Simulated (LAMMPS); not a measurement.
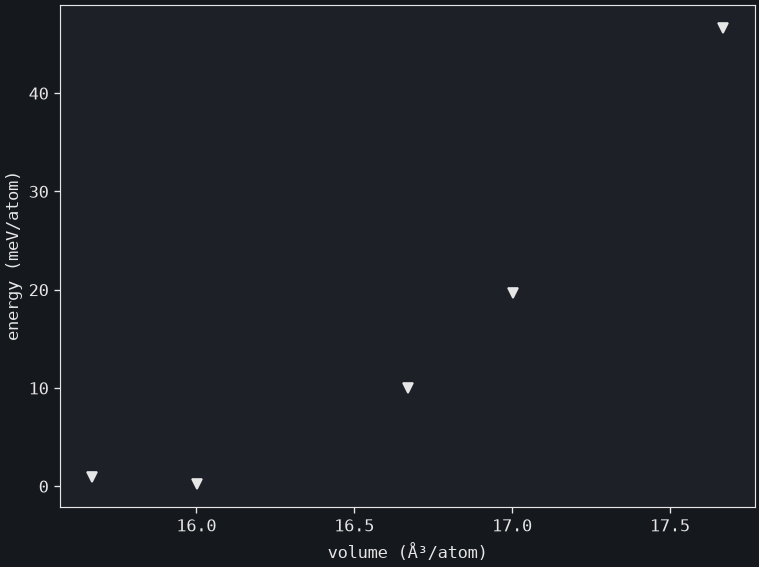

The figure shows the energy against volume for Al, space group P6_3/mmc (No. 194).

The given structure:
```yaml
crystal:
  lattice:
    - [2.81246, 0.00000, 0.00000]
    - [-1.40623, 2.43566, 0.00000]
    - [0.00000, 0.00000, 4.86685]
  atoms:
    - { symbol: Al, position: [0.33333, 0.66667, 0.25000] }
    - { symbol: Al, position: [0.66667, 0.33333, 0.75000] }
```

Calculation (LAMMPS 22 Jul 2025 update 4): interatomic potential or force field; energies at scaled volumes of the given cell, shape and fractions fixed unless a setting frees them, counted from the fit's minimum, third-order Birch-Murnaghan fit.

method EAM; potentials Al_jnp.eam.

The points at volume 16.34 Å³/atom and 17.34 Å³/atom are left out of the plot. What values does the calculation give there?

```csv
volume (Å³/atom),energy (meV/atom)
16.34,3.36
17.34,31.99
```

Limits of the calculation: shape and atomic fractions are frozen while scaling, which makes layered, chain and framework solids too stiff.

Time and hardware: the LAMMPS run behind this took 0.09 s (wall time) on one thread of Arm Neoverse V1. Command: `lmp -in in.lammps -log none -nocite`. The host was shared with other jobs, which can slow a run.
